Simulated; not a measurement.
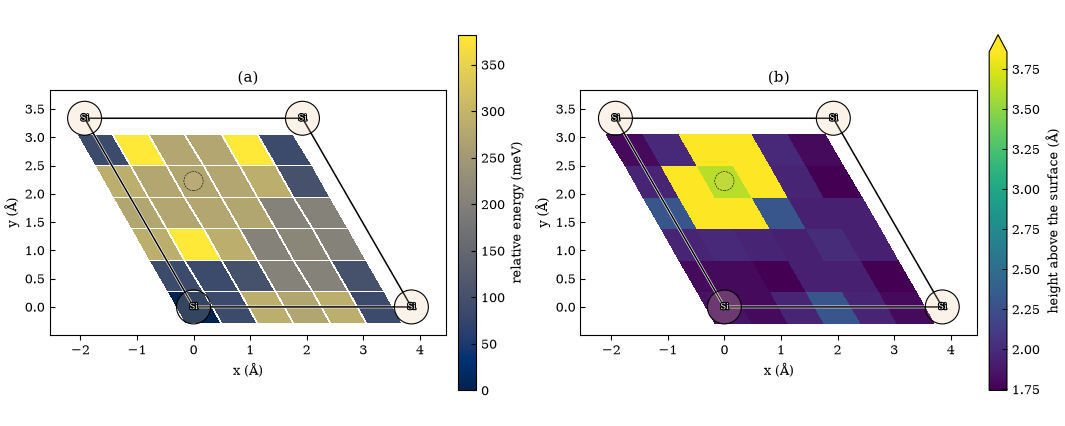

CO on a Si(001) slab cut from the P6_3/mmc phase, its upper half relaxed before the scan (6 atoms of substrate and one adsorbate in a 1 × 1 cell). CO is moved over the surface cell; relaxed at each place: the height of the adsorbate's atoms; substrate rigid; the origin of the map has the adsorbate above Si6. Places are given modulo a cell vector. The map is drawn in real space over the plane of the surface. The grid has 6 × 6 points; 10 points were computed and 26 follow by symmetry. All energies are given in meV relative to the lowest grid point. The relaxed height changes by up to 1.9 Å between neighbouring points. With one adsorbate in each 1 × 1 cell, its nearest image is 3.9 Å away, so neighbouring adsorbates interact. The calculation used DFT PBE, scalar-relativistic, plane waves, PAW. Settings: cutoff 420 eV, k-mesh 9×9×1, gaussian smearing 0.05 eV, no spin polarisation.

Panel (a) is the energy; panel (b) is the computed height above the surface, in Å.

In the figure: one coloured cell a grid point, labelled circles for the atoms of the top layer and small ones for the second layer, the outline of one cell of the plane.

**How does the height above the surface vary over the map, and what is it at the lowest grid point?**

It runs from 1.74 Å at (2/6, 1/6) of the cell vectors to 3.86 Å at (1/6, 3/6) of the cell vectors. At the lowest grid point, the top site over a surface Si atom, (0/6, 0/6) of the cell vectors, it is 1.84 Å.

PAW datasets: the set soft_1.

Timing: the run behind this (8 atoms in its input) needed 56 min (wall time) on one thread of Arm Neoverse N1. The command was `dft run input.yaml --threads 1 --pin off --max-ram 3072MiB --backend cpu --events-out ev --progress --plain --runs-dir out`. The host was shared, and the program was a development build.
